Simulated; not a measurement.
# Si_i (6-fold void) in SiO2 (P3_221), charge +1, part 2 of 2

Aim: the structure, spin and electronic states of Si_i (6-fold void) in SiO2 (P3_221) with charge +1. The model is a cell of 72 host atoms with 1 Si put in.

Plane-wave PAW DFT, PBEsol; relaxation and single points of a defect supercell at fixed charge in a uniform background.

So far: The starting structure; Geometry, PBEsol.

## 2. Geometry, PBEsol (continued)

Level of this step: plane-wave PAW DFT, PBEsol; relaxation of all atoms of a defect supercell at fixed charge in a uniform background.

Step by step:

| step | energy less that of the first step (eV) | largest force component (eV/Å) |
| --- | --- | --- |
| 1 | 0.0000 | 5.0111 |
| 2 | -2.8724 | 3.1071 |
| 3 | -4.5820 | 1.4041 |
| 4 | -5.0491 | 0.7287 |
| 5 | -4.8824 | 1.5649 |
| 6 | -5.2036 | 0.1594 |
| 7 | -5.2122 | 0.2060 |
| 8 | -5.2338 | 0.1205 |
| 9 | -5.2498 | 0.0791 |
| 10 | -5.2554 | 0.0556 |
| 11 | -5.2569 | 0.0257 |
| 12 | -5.2573 | 0.0197 |

Relaxation step 5 was tried and not accepted.

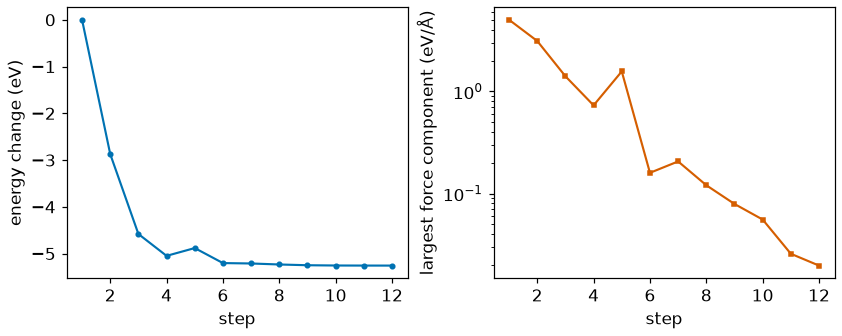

Energy and largest force along the relaxation.

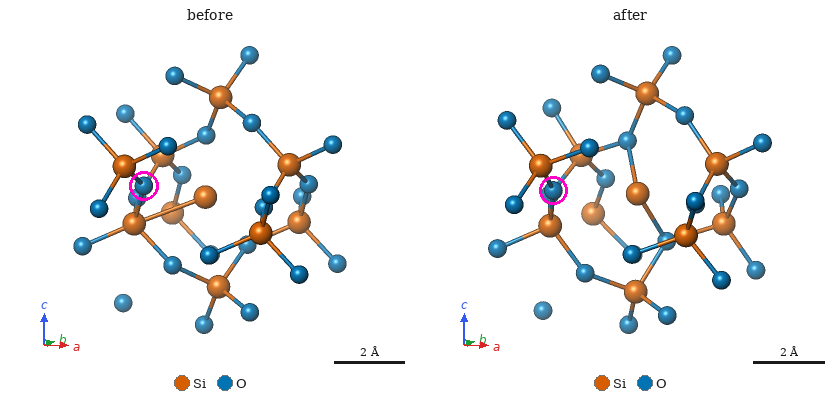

Before and after: the atoms that start within 5 Å of the centre. O23, which moves most, is ringed if it is among them. Bonds to atoms that aren't drawn are left out.

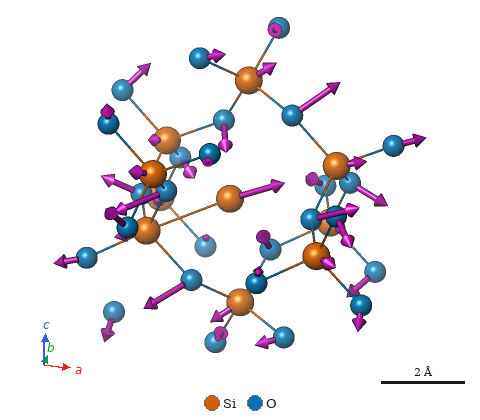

Displacements in the relaxation from the typed sites near the centre, exaggerated, the mean shift taken out; the longest in the cell stands for 0.37 Å. Bonds to atoms that aren't drawn are left out.

The atoms that moved most (Å, from the sites as typed, ahead of the random displacement, the mean shift of all atoms taken out):

| atom | dx | dy | dz | length |
| --- | --- | --- | --- | --- |
| O23 | -0.170 | -0.310 | -0.119 | 0.373 |
| O43 | 0.348 | -0.007 | 0.115 | 0.367 |
| O9 | -0.287 | -0.068 | -0.201 | 0.357 |
| Si73 | 0.322 | 0.074 | 0.123 | 0.353 |
| O51 | 0.195 | 0.208 | 0.200 | 0.348 |
| O17 | 0.160 | -0.207 | -0.144 | 0.299 |
| O40 | 0.092 | -0.245 | 0.140 | 0.296 |
| O25 | 0.011 | -0.251 | 0.140 | 0.288 |

The largest force component ends at 0.0197 eV/Å, within the tolerance of 0.02 eV/Å. The energy fell by 5.26 eV, counted from the randomly displaced start.

Neighbours of Si73 at the end:

| atom | distance (Å) |
| --- | --- |
| O40 | 1.947 |
| O17 | 1.948 |
| Si47 | 2.637 |
| Si3 | 2.642 |
| O43 | 2.669 |
| O23 | 2.671 |
| O51 | 2.703 |
| O9 | 2.703 |

## 3. Levels and charges at this geometry

Defect states can disperse in a cell of this size, so the energy is taken again at a 2×2×2 shifted mesh, on the relaxed structure. This run also reports how far each state near the gap is spread, and the spin density at the nuclei.

The sampling is now a 2×2×2 shifted mesh.

qp1_M1.point/input.yaml reads:

```yaml
crystal:
  checkpoint: "../qp1_M1.relax.run"
  host: checkpoint
total_charge: 1
basis:
  ecutwfc: 420
  xc_grid: 2
hamiltonian:
  xc: pbesol
kpoints:
  mp_grid: { grid: [2, 2, 2], shift: [0.5, 0.5, 0.5] }
magnetization:
  spin_polarized: true
  initial_magnetization: 1
  spin_locking: { lock_magnetization: hard }
scf:
  occupations: { method: fermi_dirac, width: 0.01 }
  max_iter: 80
output:
  forces: true
  eigenvalues: true
  charged_corrections:
    epsilon: [2.49, 2.49, 2.52]
    static_epsilon: [4.62, 4.62, 4.85]
    defect_position: [0.462931, 0.173328, 0.405135]
  eigenstates: { localisation: true }
  populations: true
  efg: {}
  band_densities: [{ bands: [v1, v1] }, { bands: [c1, c1] }]
  write_density: true
  write_potential: true
  volumetric_format: npy
  elf: true
checkpoint:
  read: "../qp1_M1.relax.run"
  write: "../qp1_M1.point.run"
  compress: false
  write_wavefunctions: false
  write_every: 100000
```

Started as:

```
$ dft run input.yaml --threads 8 --pin off --max-ram 22609MiB --backend cpu --events-out ev --progress --plain --runs-dir out
```

Numbers of over 12 decimals in the logs are rounded to 6 here.

Log:

```text
[...]
crystal.checkpoint: the structure is that of <dir>, a `relax` run, at its step 12: its result, under pbesol at a charge of 1 e; 73 atoms read, 0 with a starting moment; crystal.structure_sha256 for this input is
[...]
Crystal: 73 atoms, lattice volume = 922.944 Å³
Basis set: ecut = 420 eV, 18049 PW (Γ), exchange–correlation on 144×144×150 points (8 copies of the dense FFT grid, shifted against one another)
Bands: 267, of which v1, the nominal top of the filled ones, is band 194 counted from 1 (193 counted from 0)
Symmetry: 1 space group operations
[...]
k-points: 4 of 8 (time reversal used)
[...]
Stability of the state it starts from, as read at its close in the collinear treatment: not read negative (Ritz values of 1 − χ₀K, real part plus size of imaginary part, from 1.0 to 1.3, by its mixing steps under no symmetry); [...]
Starting moments: Σ|m| = 1 μB on 73 of 73 sites; this step starts from the density that it was given
[...]
iter 1 solved again at ethr=5.38e-7 eV; its pass at ethr=3.10e-3 eV (dr2=2.08e-3 eV) is discarded
[...]
SCF iter   6: F=-42540.638577 eV  HF=-42540.638577 eV  |F-HF|=2.92e-9  |Δ(HF+E_count)|=   4.28e-9  Δρ=3.45e-7 (↑3.43e-7 ↓3.45e-7)  dr2=3.78e-9  dr2_m=1.88e-10  M=1.000 μB ∫|m|=1.090 μB  ethr=1.01e-11  ⟨swp⟩=8.0  Hψ=10844  notcnv=0
SCF 1 converged in 6 iterations: F = -42540.638577 eV  dr2 = 3.78e-9
[...]
SCF converged after 6 iterations
[...]
Magnetization: 1.0000 μB (194.0000 up, 193.0000 down)
Absolute magnetization: 1.0954 μB (∫|ρ↑−ρ↓|, with the PAW one-centre terms)
[...]
Per-site moments (μB) at R_I (Å): [(9.958477043243295e-6, 0.666680), (2.6146693699859877e-5, 0.665194), (0.00477824, 0.671738), [... 70 left out ...]
Free energy (F): -42540.638577 eV
[...]
Internal energy: -42540.638577 eV  (E = F + TS)
E sigma→0 (E₀):  -42540.638577 eV
Fermi energy:    6.338821 (↑ 7.056468, ↓ 5.262536) eV
[...]
--- Forces (eV/Å), atoms counted from 1 ---
  atom   1  Si     0.00292332     0.00297750     0.00446540
  atom   2  Si     0.00549908    -0.00575335    -0.01071176
  atom   3  Si    -0.01849758     0.00326227     0.00984020
  [... 3 atoms left out ...]
  atom   7  O     -0.00274318    -0.00696219     0.00135948
  [... 1 atom left out ...]
  atom   9  O      0.02238478     0.00739884    -0.01830066
  [... 1 atom left out ...]
  atom  11  Si     0.00432803    -0.00643226     0.00326192
  [... 5 atoms left out ...]
  atom  17  O      0.00253587     0.00372796     0.00183387
  [... 5 atoms left out ...]
  atom  23  O      0.01577551    -0.00268205     0.00010787
  [... 13 atoms left out ...]
  atom  37  Si    -0.00675945    -0.01312801    -0.01873498
  [... 2 atoms left out ...]
  atom  40  O     -0.00171080    -0.00100026     0.01334939
  [... 2 atoms left out ...]
  atom  43  O     -0.00800756    -0.01241091     0.00806942
  [... 29 atoms left out ...]
  atom  73  Si    -0.00551279     0.00652688     0.01481973
  max |Σ_I F_I| component: 2.60e-5 eV/Å
--- PAW observables at the nuclei: V_zz in 10²¹ V/m², potentials from the cell's mean, atoms counted from 1 ---
  [... 4 lines on atoms farther from the defect left out ...]
  atom   3  Si V_zz =    +1.478807   η = 0.4482   by run symmetry: allowed
            electrostatic potential = -1354.625260 V   contact ρ = 12751.610045 e/Å³   contact ρ_s (e/Å³): all electrons +0.057167, valence +0.064522
  [... 6 lines on atoms farther from the defect left out ...]
  atom   7  O  V_zz =    +8.959182   η = 0.3607   by run symmetry: allowed
[...]
atom   9  O  V_zz =    +9.346141   η = 0.2375   by run symmetry: allowed
[...]
atom  11  Si V_zz =    +3.954312   η = 0.2694   by run symmetry: allowed
[...]
atom  17  O  V_zz =    -8.400751   η = 0.7152   by run symmetry: allowed
[...]
atom  23  O  V_zz =    +9.881094   η = 0.0506   by run symmetry: allowed
[...]
atom  37  Si V_zz =    +4.272570   η = 0.3558   by run symmetry: allowed
[...]
atom  40  O  V_zz =    -8.379855   η = 0.7219   by run symmetry: allowed
[...]
atom  43  O  V_zz =    +9.886309   η = 0.0525   by run symmetry: allowed
[...]
atom  73  Si V_zz =   -11.675553   η = 0.1680   by run symmetry: allowed
[...]
F Makov-Payne    = n/a  (the rows are of the electrons' constant alone; dft place-levels tells what screens the charge)
[...]
--- Band table (eV; the first three rows and the last of 8) ---
[...]
[... further k-points left out ...]
--- Löwdin populations: 73 sites ---
  site symbol       q [e]    m [muB]
     0     Si      2.2270     0.0000
     1     Si      2.2298     0.0000
     2     Si      2.3256     0.0337
  [... 3 atoms left out ...]
     6      O      6.7434     0.0434
  [... 1 atom left out ...]
     8      O      6.7392     0.0554
  [... 1 atom left out ...]
    10     Si      2.2444     0.0031
  [... 5 atoms left out ...]
    16      O      6.6904     0.0029
  [... 5 atoms left out ...]
    22      O      6.7656     0.0308
  [... 13 atoms left out ...]
    36     Si      2.2506     0.0017
  [... 2 atoms left out ...]
    39      O      6.6902     0.0028
  [... 2 atoms left out ...]
    42      O      6.7655     0.0308
  [... 29 atoms left out ...]
    72     Si      3.4090     0.6007
  spilling = 0.013703 (of n_electrons = 387.000000)
--- Band densities, each state counted as filled ---
  window                                       electrons  max residual (eV)  cut levels
  bands: [v1, v1]                    1.000000 + 1.000000             1.9e-4           0
  bands: [c1, c1]                    1.000000 + 1.000000             2.9e-4           0
```

The job ended after 1.9 min (8 threads of Arm Neoverse V2, shared host; peak memory 8.1 GiB; 14 min of CPU time).

Under PBEsol at a 2×2×2 shifted mesh the largest force component on this structure is 0.02 eV/Å.

From eigenstates.tsv, first k-point; energies on the run's zero. The participation number counts the atoms that a state is spread over, of 73; bands count from 0.

| spin | band | energy (eV) | occupation | participation | largest share on | share |
| --- | --- | --- | --- | --- | --- | --- |
| down | 187 | 2.415 | 1.00 | 30.4 | O67 | 0.07 |
| down | 188 | 2.448 | 1.00 | 31.6 | O72 | 0.06 |
| down | 189 | 2.506 | 1.00 | 26.6 | O60 | 0.08 |
| down | 190 | 2.554 | 1.00 | 30.3 | O35 | 0.07 |
| down | 191 | 2.596 | 1.00 | 30.9 | O33 | 0.05 |
| down | 192 | 3.743 | 1.00 | 4.8 | Si73 | 0.41 |
| down | 193 | 6.778 | 0.00 | 4.9 | Si73 | 0.42 |
| down | 194 | 8.509 | 0.00 | 6.8 | Si73 | 0.35 |
| down | 195 | 8.636 | 0.00 | 6.4 | Si73 | 0.36 |
| down | 196 | 9.223 | 0.00 | 63.9 | Si73 | 0.05 |
| down | 197 | 9.872 | 0.00 | 56.0 | O27 | 0.03 |
| up | 188 | 2.443 | 1.00 | 31.6 | O72 | 0.06 |
| up | 189 | 2.503 | 1.00 | 26.1 | O60 | 0.08 |
| up | 190 | 2.550 | 1.00 | 30.4 | O35 | 0.07 |
| up | 191 | 2.593 | 1.00 | 30.5 | O35 | 0.05 |
| up | 192 | 3.430 | 1.00 | 5.6 | Si73 | 0.36 |
| up | 193 | 5.885 | 1.00 | 4.7 | Si73 | 0.43 |
| up | 194 | 8.246 | 0.00 | 5.3 | Si73 | 0.41 |
| up | 195 | 8.531 | 0.00 | 6.0 | Si73 | 0.37 |
| up | 196 | 9.177 | 0.00 | 67.9 | Si73 | 0.03 |
| up | 197 | 9.828 | 0.00 | 56.1 | Si73 | 0.05 |
| up | 198 | 9.870 | 0.00 | 59.6 | O51 | 0.03 |

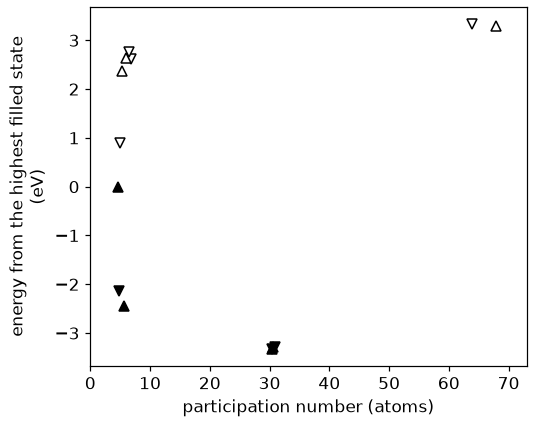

States next to the filling edge at the first k-point: energy against spread. Filled marks are occupied, open marks empty; triangles up and down are the spins.

Under PBEsol at the first k-point of a 2×2×2 shifted mesh, the highest filled state is spin up, spread over 5 of 73 atoms, and the lowest empty one, 0.89 eV above it, is spin down, spread over 5 of 73 atoms.

Valence electrons by atom (Löwdin), nearest atoms first, with the excess over far atoms of the same element, which can also hold differences between inequivalent host sites (the log counts sites from 0):

| atom | distance from the centre (Å) | electrons | excess |
| --- | --- | --- | --- |
| Si73 | 0.35 | 3.409 | 1.180 |
| O17 | 1.91 | 6.690 | -0.078 |
| O40 | 1.93 | 6.690 | -0.078 |
| Si3 | 2.34 | 2.326 | 0.097 |
| O9 | 2.46 | 6.739 | -0.029 |
| O23 | 2.51 | 6.766 | -0.003 |
| O7 | 2.56 | 6.743 | -0.025 |
| Si37 | 2.73 | 2.251 | 0.022 |

The largest moments in the atoms' spheres: Si73 0.15, O51 0.05, O9 0.05, O41 0.04, O7 0.04, O23 0.02 μB.

Contact couplings A = (2/3) μ0 ge μB gN μN ρs / (2S h), for each element's most abundant magnetic isotope:

| atom | isotope | distance from the centre (Å) | contact spin density (e/Å³) | A (MHz) |
| --- | --- | --- | --- | --- |
| O23 | 17O | 2.51 | 0.458 | -41.1 |
| O43 | 17O | 2.97 | 0.457 | -41.0 |
| O51 | 17O | 2.99 | 0.334 | -30.0 |
| O9 | 17O | 2.46 | 0.333 | -29.9 |
| O41 | 17O | 3.17 | 0.220 | -19.8 |
| O7 | 17O | 2.56 | 0.216 | -19.4 |
| Si39 | 29Si | 4.09 | 0.0831 | -10.9 |
| Si29 | 29Si | 3.81 | 0.0824 | -10.8 |
| Si47 | 29Si | 2.99 | 0.0661 | -8.7 |
| Si3 | 29Si | 2.34 | 0.0572 | -7.5 |

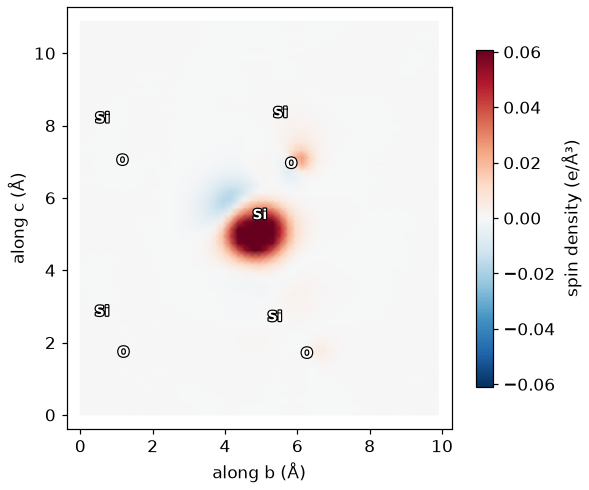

Spin density in the bc plane at fractional x = 0.463, through the centre, with atoms of O and Si within 0.45 Å of it.

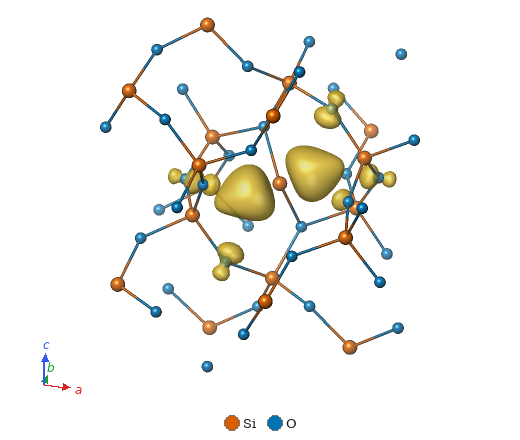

Surface of spin density = 0.053 e/Å³, which holds about 50 % of the integral of its size. Atoms within 5.5 Å of the centre are drawn. Bonds to atoms that aren't drawn are left out.

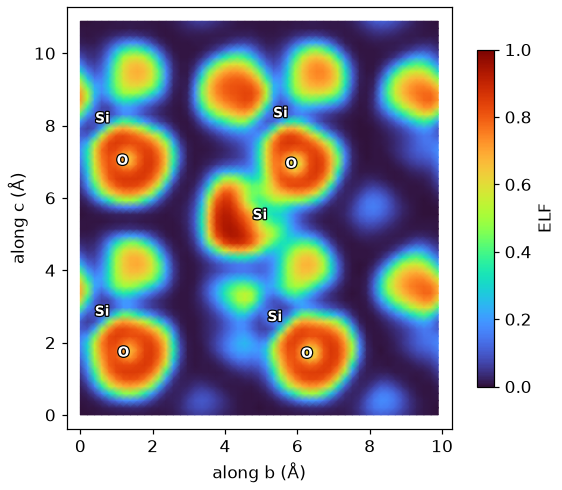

ELF in the bc plane at fractional x = 0.463, through the centre, with atoms of O and Si within 0.45 Å of it. It is the smooth field of the valence electrons, not physical close to the nuclei.

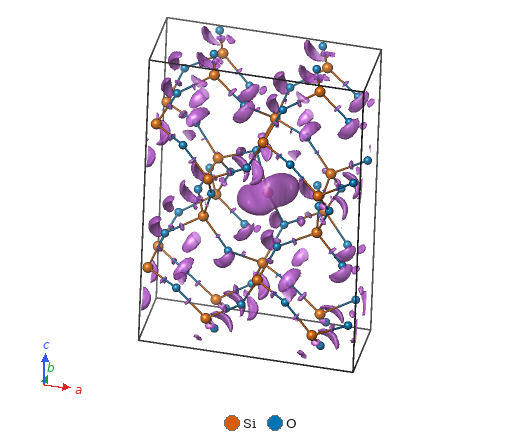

Surface of ELF = 0.85.

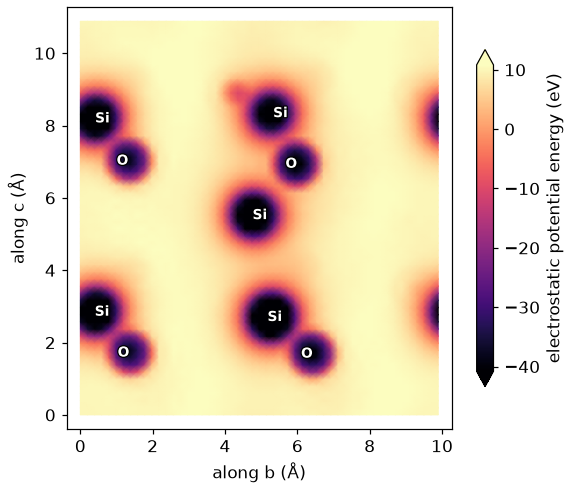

Electrostatic potential energy in the bc plane at fractional x = 0.463, through the centre, with atoms of O and Si within 0.45 Å of it. With pseudopotentials it is smooth inside the atoms' cores, unlike the true potential.

## 4. What came out

```yaml
charge: +1
total_moment: 1.00 μB, locked in the input
energy_gained_in_the_first_finished_relaxation_of_this_state_as_set_up: 5.26 eV, from the start as set up
largest_displacement_from_the_places_given_at_the_start: 0.37 Å
neighbours_of_si73: O 1.95, O 1.95, Si 2.64, Si 2.64, O 2.67, O 2.67, O 2.70, O 2.70 Å
highest_filled_state_at_the_first_k_point: spin up, spread over 5 of 73 atoms
lowest_empty_state_at_the_first_k_point: 0.89 eV above it, spin down, spread over 5 of 73 atoms
largest_contact_hyperfine_coupling: -41 MHz (17O, O23)
```

**Reading.** At charge +1 the cell relaxes by 5.26 eV from its start (a figure that depends in part on that start) in its first finished relaxation; after the last one (PBEsol) atoms stand up to 0.37 Å from the places given at the start; at the first k-point the highest filled state is spread over 5 of 73 atoms and the lowest empty one lies 0.89 eV above it. The energy fell by 5.257 eV from the randomly displaced start; against the sites as typed, O23 ends farthest off, by 0.37 Å, once the mean shift is taken out. What this leaves open: PBEsol makes the gap too small and tends to spread out bound carriers.

[Logs are printed without paths, hosts, clocks, repeated set-up lines and the standing remarks that a program may print on its own settings, such as how far it seeks lower states.]

[Hosts, paths, dates, database ids (printed as entryN), source tags and the programs' standing remarks are cut or masked in the printed files.]

[A defect's name tells the site on which it was built; relaxed atoms can leave that site.]

[For some hosts the program warned that the k-mesh of the response run may be too coarse for force constants and the static dielectric constant; such warnings are not shown here.]
